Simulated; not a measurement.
**Where Co_B puts its levels in the gap of BP (F-43m)**

Aim: at which Fermi levels does Co_B in BP (F-43m) change its charge? The model is a cell of 54 host atoms with 1 B taken out and 1 Co put in.

Program: an electronic-structure code. Level of theory: place-levels on r2SCAN runs: charge-transition levels and formation energies with image-charge correction and potential alignment at the atomic sites; PAW set soft_1. Results are calculated unless marked as measured.

### Step 1. Set-up

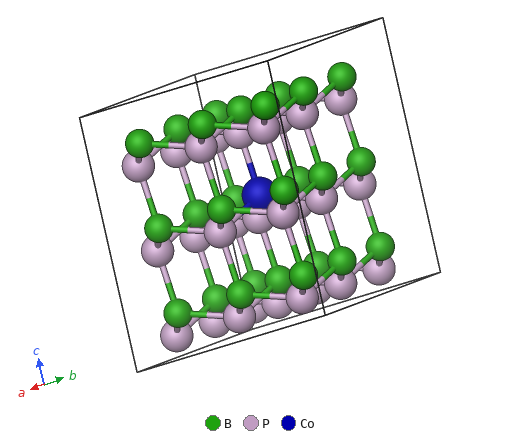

The starting structure, seen slightly off an axis (boron green, phosphorus pink, cobalt blue).

The cell holds 54 atoms: 26 B, 27 P and 1 Co. Its edges and angles: a = 9.623 Å, b = 9.623 Å, c = 9.623 Å, α = 60.0°, β = 60.0°, γ = 60.0°. It derives from BP (space group F-43m). Nearest the centre at fractional (0.667, 0.333, 0.667): Co47 at 0.00 Å, P22 at 1.96 Å, P40 at 1.96 Å, P24 at 1.96 Å, P28 at 1.96 Å, B41 at 3.21 Å, B35 at 3.21 Å, B29 at 3.21 Å.

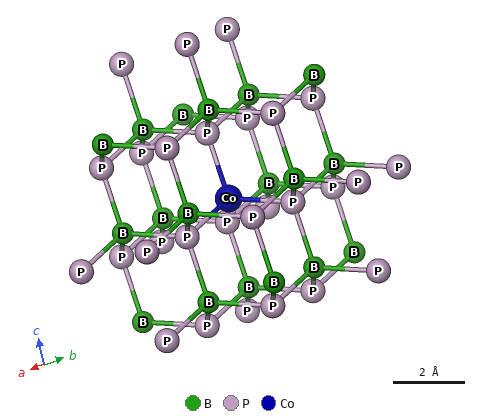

The atoms within 5 Å of the centre.

The host's dielectric constants go in as inputs: 9.31 for the electrons alone, 9.42 with the ions, computed on the host (DFPT, PBEsol, on the r2SCAN cell), and a cell off the functional's own equilibrium shifts the ionic part.

The cell's shortest repeat is 9.6 Å.

### Step 2. Charge states

A transition level is the Fermi level at which two charge states cost the same, so each charge needs its own total energy, at its own relaxed structure.

Each atom starts 0.05 Å or so off its site in a random direction: a symmetric start keeps its symmetry, and would miss off-centre moves and Jahn–Teller distortions. Forces are taken on a 2×2×2 shifted mesh. The cell holds 2 electrons more than the neutral one, with a uniform background that keeps it neutral on the whole.

The sampling was tested on the host first: at the k-points planned (1x1x1 shifted 0.25 0.25 0.25) its energy lies 0.152 eV an atom from the dense-mesh value, so the final energies take a denser sampling.

One state's input; the others differ in charge, spin, start and seed, and in occupations where the table says so.

qm2.relax/input.yaml

```yaml
crystal:
  lattice:
    - [0.0, 6.80455623, 6.80455623]
    - [6.80455623, 0.0, 6.80455623]
    - [6.80455623, 6.80455623, 0.0]
  atoms:
    - { symbol: B, position: [0.0, 0.0, 0.0] }
    - { symbol: P, position: [0.25, 0.25, 0.25] }
[... 2 atom lines left out ...]
    - { symbol: B, position: [0.0, 0.0, 0.66666667] }
    - { symbol: P, position: [0.25, 0.25, 0.91666667] }
[... 2 atom lines left out ...]
    - { symbol: B, position: [0.0, 0.33333333, 0.33333333] }
    - { symbol: P, position: [0.25, 0.58333333, 0.58333333] }
    - { symbol: B, position: [0.0, 0.33333333, 0.66666667] }
[... 10 atom lines left out ...]
    - { symbol: P, position: [0.58333333, 0.25, 0.58333333] }
[... 1 atom line left out ...]
    - { symbol: P, position: [0.58333333, 0.25, 0.91666667] }
    - { symbol: B, position: [0.33333333, 0.33333333, 0.0] }
    - { symbol: P, position: [0.58333333, 0.58333333, 0.25] }
[... 1 atom line left out ...]
    - { symbol: P, position: [0.58333333, 0.58333333, 0.58333333] }
    - { symbol: B, position: [0.33333333, 0.33333333, 0.66666667] }
[... 5 atom lines left out ...]
    - { symbol: B, position: [0.33333333, 0.66666667, 0.66666667] }
[... 1 atom line left out ...]
    - { symbol: B, position: [0.66666667, 0.0, 0.0] }
[... 2 atom lines left out ...]
    - { symbol: P, position: [0.91666667, 0.25, 0.58333333] }
    - { symbol: B, position: [0.66666667, 0.0, 0.66666667] }
[... 1 atom line left out ...]
    - { symbol: B, position: [0.66666667, 0.33333333, 0.0] }
[... 1 atom line left out ...]
    - { symbol: B, position: [0.66666667, 0.33333333, 0.33333333] }
[... 1 atom line left out ...]
    - { symbol: Co, position: [0.66666667, 0.33333333, 0.66666667] }
[... 3 atom lines left out ...]
    - { symbol: B, position: [0.66666667, 0.66666667, 0.33333333] }
[... 1 atom line left out ...]
    - { symbol: B, position: [0.66666667, 0.66666667, 0.66666667] }
    - { symbol: P, position: [0.91666667, 0.91666667, 0.91666667] }
  host:
    repeats: [3, 3, 3]
    atoms:
      - { symbol: B, position: [0.0, 0.0, 0.0] }
      - { symbol: P, position: [0.75, 0.75, 0.75] }
total_charge: -2
basis:
  ecutwfc: 500
  xc_grid: 2
hamiltonian:
  xc: r2scan
  pseudopotentials: { kind: paw, paw: { folder: soft_1 } }
kpoints:
  mp_grid: { grid: [2, 2, 2], shift: [0.5, 0.5, 0.5] }
scf:
  occupations: { method: fixed }
  max_iter: 80
output:
  forces: true
  charged_corrections:
    epsilon: 9.31
    static_epsilon: 9.42
    defect_position: [0.666667, 0.333333, 0.666667]
relax:
  f_tol: 0.02
  max_steps: 80
  random_displacement: { amplitude: 0.05, seed: 3922 }
checkpoint:
  write: "../qm2.relax.run"
  compress: false
  write_wavefunctions: true
  write_every: 100000
```

The run is started by

```sh
$ dft run input.yaml --threads 4 --pin off --max-ram 7536MiB --backend cpu --events-out ev --progress --plain --runs-dir out
```

The run of this state that the levels use, under r2SCAN:

qm2.point/input.yaml

```yaml
crystal:
  checkpoint: "../qm2.relax.run"
  host: checkpoint
total_charge: -2
basis:
  ecutwfc: 500
  xc_grid: 2
hamiltonian:
  xc: r2scan
  pseudopotentials: { kind: paw, paw: { folder: soft_1 } }
kpoints:
  mp_grid: { grid: [2, 2, 2], shift: [0.5, 0.5, 0.5] }
scf:
  occupations: { method: fixed }
  max_iter: 80
output:
  forces: true
  eigenvalues: true
  charged_corrections:
    epsilon: 9.31
    static_epsilon: 9.42
    defect_position: [0.666667, 0.333333, 0.666667]
  eigenstates: { localisation: true }
  populations: true
  band_densities: [{ bands: [v1, v1] }, { bands: [c1, c1] }]
  write_density: true
  write_potential: true
  volumetric_format: npy
  elf: true
checkpoint:
  read: "../qm2.relax.run"
  write: "../qm2.point.run"
  compress: false
  write_wavefunctions: false
  write_every: 100000
```

Relaxations under r2SCAN at a 2×2×2 shifted mesh; times on 4 threads of Arm Neoverse V1, shared host:

| charge | moment (μB) | occupations | outcome | steps | largest displacement against the far atoms (Å) | time |
| --- | --- | --- | --- | --- | --- | --- |
| −2 | 0 | fixed | converged | 11 | 0.19 | 6.2 min |
| −2 | 2 | fixed | converged | 6 | 0.11 | 7.5 min |
| −1 | 1 | fixed | timeout | 10 | - | 17 min |
| −1 | 3 | fixed | converged | 5 | 0.13 | 6.1 min |
| 0 | 0 | fixed | converged | 6 | 0.13 | 3.3 min |
| 0 | 4 | fixed | converged | 11 | 0.16 | 14 min |
| 0 | 2 | fixed | converged | 5 | 0.17 | 6.5 min |
| +1 | 1 | fixed | converged | 5 | 0.14 | 7 min |
| +1 | 5 | fixed | converged | 8 | 0.18 | 12 min |
| +1 | 3 | fixed | converged | 9 | 0.17 | 10 min |

Single points under r2SCAN at a 2×2×2 shifted mesh; times on 4 threads of Arm Neoverse V1, shared host:

| charge | moment (μB) | occupations | outcome | time |
| --- | --- | --- | --- | --- |
| −2 | 0 | fixed | converged | 30 s |
| −2 | 2 | fixed | converged | 69 s |
| −1 | 3 | fixed | converged | 68 s |
| 0 | 0 | fixed | converged | 41 s |
| 0 | 4 | fixed | converged | 68 s |
| 0 | 2 | fixed | converged | 62 s |
| +1 | 1 | fixed | converged | 62 s |
| +1 | 5 | fixed | converged | 61 s |
| +1 | 3 | fixed | converged | 71 s |

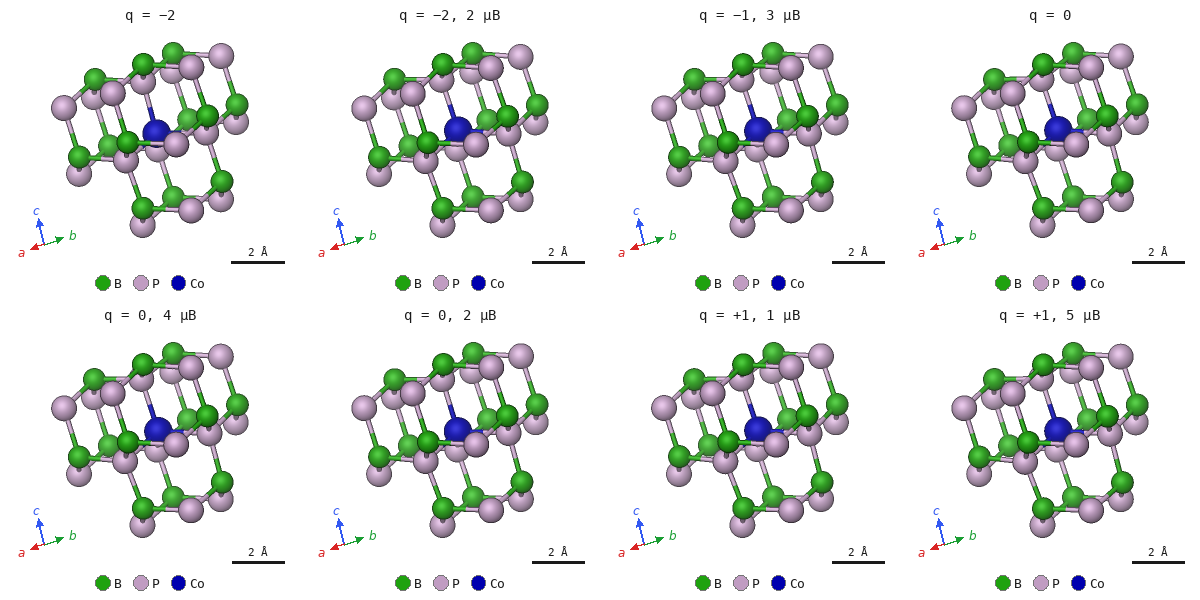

The structures near the centre after relaxation with r2SCAN, by charge.

Distances (Å) from Co47 to the nearest atoms after relaxation with r2SCAN:

| charge | moment (μB) | 1. | 2. | 3. | 4. | 5. | 6. |
| --- | --- | --- | --- | --- | --- | --- | --- |
| −2 | 0 | P 2.03 | P 2.04 | P 2.05 | P 2.05 | B 3.13 | B 3.13 |
| −2 | 2 | P 2.06 | P 2.06 | P 2.06 | P 2.07 | B 3.19 | B 3.19 |
| −1 | 3 | P 2.09 | P 2.09 | P 2.09 | P 2.09 | B 3.23 | B 3.23 |
| 0 | 0 | P 2.08 | P 2.08 | P 2.08 | P 2.09 | B 3.18 | B 3.18 |
| 0 | 4 | P 2.10 | P 2.12 | P 2.12 | P 2.12 | B 3.22 | B 3.22 |
| 0 | 2 | P 2.09 | P 2.09 | P 2.10 | P 2.10 | B 3.20 | B 3.21 |
| +1 | 1 | P 2.10 | P 2.10 | P 2.10 | P 2.11 | B 3.22 | B 3.22 |
| +1 | 5 | P 2.13 | P 2.14 | P 2.14 | P 2.14 | B 3.23 | B 3.23 |
| +1 | 3 | P 2.09 | P 2.10 | P 2.10 | P 2.11 | B 3.20 | B 3.21 |

(Continued in part 2 of 2.)

[Logs are printed without paths, hosts, clocks, repeated set-up lines and the standing remarks that a program may print on its own settings, such as how far it seeks lower states.]

[Hosts, paths, dates, database ids (printed as entryN), source tags and the programs' standing remarks are cut or masked in the printed files.]

[Where a table of states has a column of steps, it counts the stored structures, which are thinned; the runs took as many ionic steps or more.]

[A defect's name tells the site on which it was built; relaxed atoms can leave that site.]

[For some hosts the program warned that the k-mesh of the response run may be too coarse for force constants and the static dielectric constant; such warnings are not shown here.]
